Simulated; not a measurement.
**LaSc: single-point calculation**

LaSc (Pm-3m, 2 atoms in the cell), computed with DFT, PBE, plane waves, PAW, no spin polarisation (unnamed code).

The structure was made by a generator, so it may or may not be a known phase.

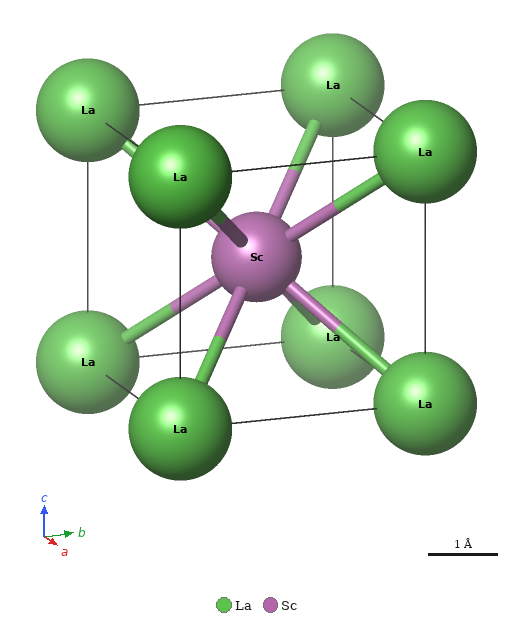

Fig. 1: The structure (ball-and-stick view of the cell of the calculation, seen slightly off an axis).

**Summary**

- outcome: converged
- space group (tolerance 0.01 Å): Pm-3m (221)
- electrons treated: 22
- free energy: −8369.7711 eV
- Fermi energy: 11.588 eV
- gap on the k-point mesh: none (metallic)
- pressure: 4.03 GPa
- largest force (length of the vector): under 0.001 eV/Å
- hardware: 1 thread of Intel Xeon @ 2.90GHz (Ice Lake), 64 GiB of memory available, shared host
- wall time: 24 s
- peak memory: 0.83 GiB

**Remarks**

Settings chosen away from the usual ones: hamiltonian.pseudopotentials set to {"kind": "paw", "source": "jth"}; basis.ecutwfc removed.

**The input**
```yaml
crystal:
  lattice:
    - [3.825858145, 0.0, 0.0]
    - [0.0, 3.825858145, 0.0]
    - [0.0, 0.0, 3.825858145]
  atoms:
    - { symbol: La, position: [0.0, 0.0, 0.0] }
    - { symbol: Sc, position: [0.5, 0.5, 0.5] }
kpoints:
  mp_grid: { grid: [14, 14, 14] }
hamiltonian:
  xc: pbe
  pseudopotentials: { kind: paw, source: jth }
scf:
  occupations: { method: gaussian, width: 0.1 }
output:
  forces: true
  eigenvalues: true
  stress: true
```

Launch command:
```bash
dft run input.yaml --threads 1 --pin off --max-ram 2048MiB --backend cpu --events-out ev --progress --plain --runs-dir out
```

**Log**
```
Warning: [file] the checks of this La dataset prove no rule for summing its radial tables, as where they were carried onto another mesh than they were made on, and Gregory's rule is taken, under which a leading mesh point left out moves its sums only by what lay on the interval it spanned. That does not make them correct, and they differ from Quantum ESPRESSO's on this file; a re-export a fraction of a mesh step off can move them. hamiltonian.pseudopotentials.radial_quadrature: simpson_from_first_knot sums it by `pw.x`'s rule; on a PAW file no value gives `pw.x`'s numbers. What more to know: hamiltonian.pseudopotentials.radial_quadrature, in the input reference
Warning: [file] the checks of this Sc dataset prove no rule for summing its radial tables, as where they were carried onto another mesh than they were made on, and Gregory's rule is taken, under which a leading mesh point left out moves its sums only by what lay on the interval it spanned. That does not make them correct, and they differ from Quantum ESPRESSO's on this file; a re-export a fraction of a mesh step off can move them. hamiltonian.pseudopotentials.radial_quadrature: simpson_from_first_knot sums it by `pw.x`'s rule; on a PAW file no value gives `pw.x`'s numbers. What more to know: hamiltonian.pseudopotentials.radial_quadrature, in the input reference
Engine: dft, x86_64-unknown-linux-gnu
Pseudopotentials: kind: paw
Pseudopotential: La, paw, valence charge 11, recommended cutoff 840 eV (normal), La.paw
Pseudopotential: Sc, paw, valence charge 11, recommended cutoff 1350 eV (normal), Sc.paw
Functional definition: PBE
  parameter kappa = 0.804
  parameter beta = 0.06672455060314922
  exchange = pbe_x(kappa = kappa, mu = beta*pi^2/3)
  correlation = pbe_c(beta = beta)
Crystal: 2 atoms, lattice volume = 56.000 Å³
Basis set: ecut = 1350 eV, 6355 PW (Γ), exchange–correlation on 96×96×96 points (8 copies of the dense FFT grid, shifted against one another)
Bands: 15, of which v1, the nominal top of the filled ones, is band 11 counted from 1 (10 counted from 0)
Symmetry: 48 space group operations
Space group: Pm-3m (ITA 221), of the structure as read, at distance tolerance 3.8e-5 Å
k-points: 120 of 2744
Non-local potential: La, projectors of the file, l = 0: 2, l = 1: 2, l = 2: 2, l = 3: 2
Non-local potential: Sc, projectors of the file, l = 0: 2, l = 1: 2, l = 2: 2
PAW form: soft (Blöchl's): semilocal exchange-correlation on the pseudo side does not see the compensation charge
PAW one-centre angular grid: La, 590 points (default); XC on 64 Gauss nodes
PAW one-centre angular grid: Sc, 590 points (default); XC on 64 Gauss nodes
Initial density: superposition of atomic densities (chi_scale 0.1, normalization cell, long waves kept (reshape's long-wave potential 0.00 eV rms))
Initial wavefunctions: pseudopotential atomic-orbital guess
Functional: x = pbe(κ = 0.804, μ = 0.2195149727645171), c = pbe(β = 0.06672455060314922)
SCF iter   1: F=—  HF=-8370.174209 eV  |F-HF|=—  |Δ(HF+E_count)|=         —  Δρ=4.17e-2  dr2=1.77e0  ethr=3.10e-3  ⟨swp⟩=3.4  Hψ=9705  notcnv=0
preconditioner: auto → Kerker (q_TF=auto, 2.335 Å⁻¹)  [metal: Δε(μ)=0.007 eV  Ē_g=9.997 eV  σ=0.100 eV  W_gap=0.04  n_scr=18 (ndim 8)  ℏωp=17.2 eV  f_vac=0.000  D(μ)=2.09/eV (n_scr^D=18)]
SCF iter   2: F=—  HF=-8369.762095 eV  |F-HF|=—  |Δ(HF+E_count)|=   4.12e-1  Δρ=1.37e-2  dr2=1.63e-1  ethr=3.10e-3  ⟨swp⟩=4.3  Hψ=4671  notcnv=0  defer=2
SCF iter   3: F=—  HF=-8369.760990 eV  |F-HF|=—  |Δ(HF+E_count)|=   1.11e-3  Δρ=8.89e-3  dr2=3.03e-2  ethr=7.41e-4  ⟨swp⟩=3.1  Hψ=2999  notcnv=0
SCF iter   4: F=—  HF=-8369.771654 eV  |F-HF|=—  |Δ(HF+E_count)|=   1.07e-2  Δρ=2.60e-3  dr2=5.66e-3  ethr=1.38e-4  ⟨swp⟩=3.1  Hψ=3556  notcnv=0
SCF iter   5: F=—  HF=-8369.771313 eV  |F-HF|=—  |Δ(HF+E_count)|=   3.41e-4  Δρ=1.16e-3  dr2=1.23e-3  ethr=2.57e-5  ⟨swp⟩=2.0  Hψ=2361  notcnv=0
SCF iter   6: F=—  HF=-8369.771135 eV  |F-HF|=—  |Δ(HF+E_count)|=   1.78e-4  Δρ=1.49e-4  dr2=2.09e-5  ethr=5.61e-6  ⟨swp⟩=2.0  Hψ=2404  notcnv=0
SCF iter   7: F=—  HF=-8369.771129 eV  |F-HF|=—  |Δ(HF+E_count)|=   5.66e-6  Δρ=3.73e-5  dr2=1.33e-6  ethr=9.49e-8  ⟨swp⟩=2.0  Hψ=2171  notcnv=0
SCF iter   8: F=—  HF=-8369.771129 eV  |F-HF|=—  |Δ(HF+E_count)|=   1.73e-7  Δρ=1.09e-5  dr2=1.10e-7  ethr=6.05e-9  ⟨swp⟩=3.0  Hψ=3058  notcnv=0
SCF iter   9: F=-8369.771129 eV  HF=-8369.771129 eV  |F-HF|=2.91e-11  |Δ(HF+E_count)|=   1.63e-8  Δρ=1.07e-6  dr2=6.83e-10  ethr=4.55e-10  ⟨swp⟩=7.5  Hψ=9618  notcnv=0
SCF 1 converged in 9 iterations: F = -8369.771129 eV  dr2 = 6.83e-10
  greatest PAW one-centre occupation: 0.996 electrons in one spin orbital (limit 2), on the Sc atom at site 1 (counted from 0), in its partial waves of l = 0
SCF converged after 9 iterations
Free energy (F): -8369.771129 eV
Harris-Foulkes:  -8369.771129 eV  (|F-HF|=2.91e-11)
Internal energy: -8369.758522 eV  (E = F + TS)
E sigma→0 (E₀):  -8369.764826 eV
Entropy (-TS):   -0.012606 eV (-6.303 meV/atom)
Fermi energy:    11.588391 eV
--- Per-component energies (eV) ---
  E_band       = -181.305129
  E_kinetic    = 450.385541
  E_local      = -1227.970589  (includes V_loc(G=0)·N_el)
  E_nonlocal   = 277.158343
  E_hartree    = 401.266833
  E_xc         = -374.454264
  E_vxc        = -340.971140  (∫ρ·V_xc dr)
  E_paw        = -6238.779179  (= ΣΔE_a)
  E_vpaw       = -142.441330  (= ΣTr[D̂ρ^β])
  E_aug_tail   = 0.000018  (compensation charges beyond the density's cutoff)
  E_ewald      = -1657.365226
  E_smearing   = -0.012606  (= −TS)
  E_closure    = 0.000000  (closes the sum)
  Σ components = -8369.771129   (vs F -8369.771129, Δ=0.00e0)
--- Forces (eV/Å), atoms counted from 1 ---
  atom   1  La    -0.00000000     0.00000000    -0.00000000
  atom   2  Sc     0.00000000    -0.00000000     0.00000000
  max |Σ_I F_I| component: 6.46e-29 eV/Å
--- Stress (GPa, compression-positive) ---
        4.032942      -0.000000       0.000000
       -0.000000       4.032942       0.000000
        0.000000       0.000000       4.032942
  P = ⅓ Tr σ = 4.0329 GPa (40.329 kbar)
--- Band table (eV; the first three rows and the last of 120) ---
  k-point 0: bands = ["-37.9949", "-20.7083", "-16.6219", "-16.6219", "-16.6219", "-4.1798", "-4.1798", "-4.1798", "7.5109", "9.7835", "9.7835", "13.0454", "13.0454", "13.0454", "13.9659"]
  k-point 1: bands = ["-37.9947", "-20.7062", "-16.6231", "-16.6216", "-16.6216", "-4.2196", "-4.1777", "-4.1777", "7.6001", "9.8235", "9.8600", "13.0119", "13.0119", "13.0509", "13.9174"]
  k-point 2: bands = ["-37.9944", "-20.7002", "-16.6266", "-16.6208", "-16.6208", "-4.3290", "-4.1719", "-4.1719", "7.8540", "9.9428", "10.0767", "12.9348", "12.9348", "13.0658", "13.7586"]
  k-point 119: bands = ["-37.9869", "-20.5467", "-16.6566", "-16.6566", "-16.6566", "-4.7182", "-4.7182", "-4.7182", "10.5845", "10.5845", "10.5845", "12.7057", "12.7057", "12.7057", "13.4011"]
```

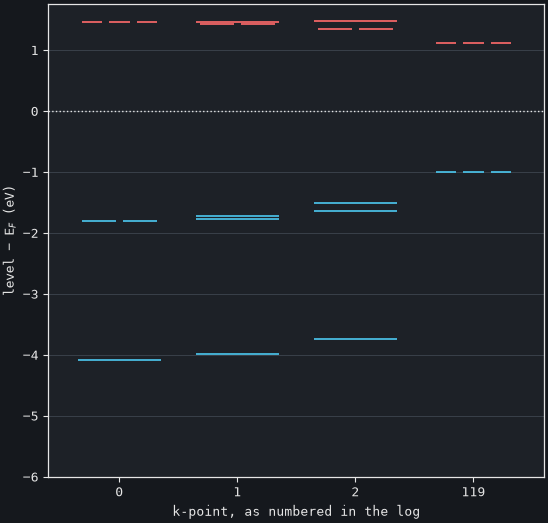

Fig. 2: Kohn–Sham levels near the Fermi level (dotted) at the few k-points that the log prints; levels within 0.02 eV of each other stand side by side. The system is metallic on the full mesh.
